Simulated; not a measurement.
# The band structure of RaF₂

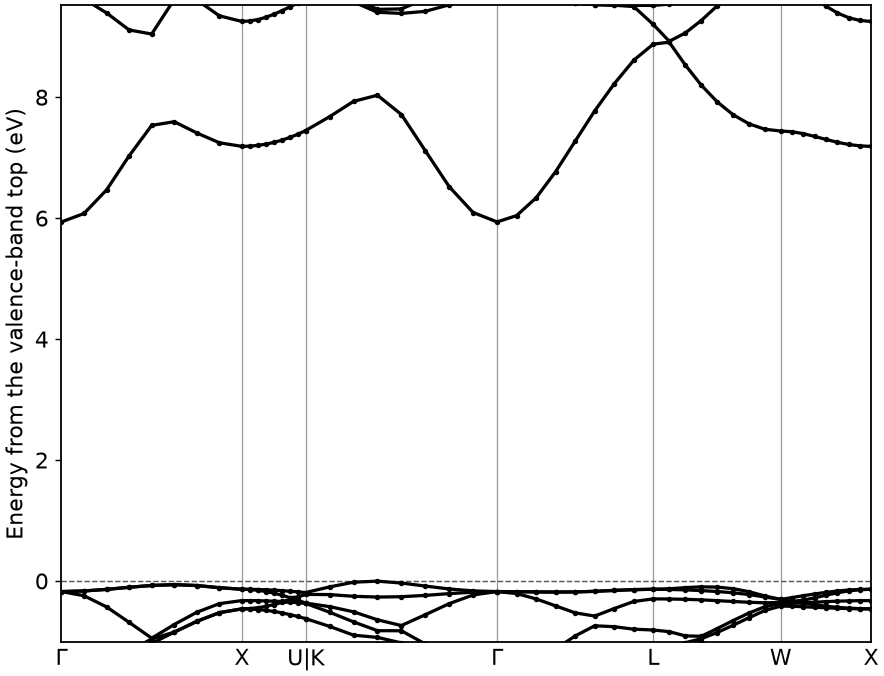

RaF₂ in the cubic space group Fm3̄m; a = 6.368 Å. These bands were calculated with the PBEsol functional (a plane-wave cutoff of 540 eV and 6 × 6 × 6 k-points). Dots are the computed points. Zero is the top of the valence band.

On the lines shown, the highest filled state is between K and Γ (about 38 % of the way from K), the lowest empty one at Γ. The gap between them is 5.94 eV and indirect; the smallest vertical gap is 6.11 eV, at Γ. PBEsol as a rule gives too small a gap, so the measured one is probably larger.

| point | highest filled (eV) | lowest empty (eV) | difference (eV) |
| --- | --- | --- | --- |
| Γ | −0.17 | 5.94 | 6.11 |
| X | −0.13 | 7.19 | 7.32 |
| U | −0.19 | 7.45 | 7.64 |
| K | −0.19 | 7.45 | 7.64 |
| L | −0.13 | 8.88 | 9.02 |
| W | −0.30 | 7.44 | 7.75 |

Cost of the run (SCF, dense-mesh levels and bands, from a saved state, PBEsol, RaF2, 3 atoms, k-mesh 6×6×6, cutoff 540 eV, dense mesh 12×12×12): 2.4 s of wall time on 4 threads of Arm Neoverse V2, shared host. The earlier runs whose files it reads are not counted.
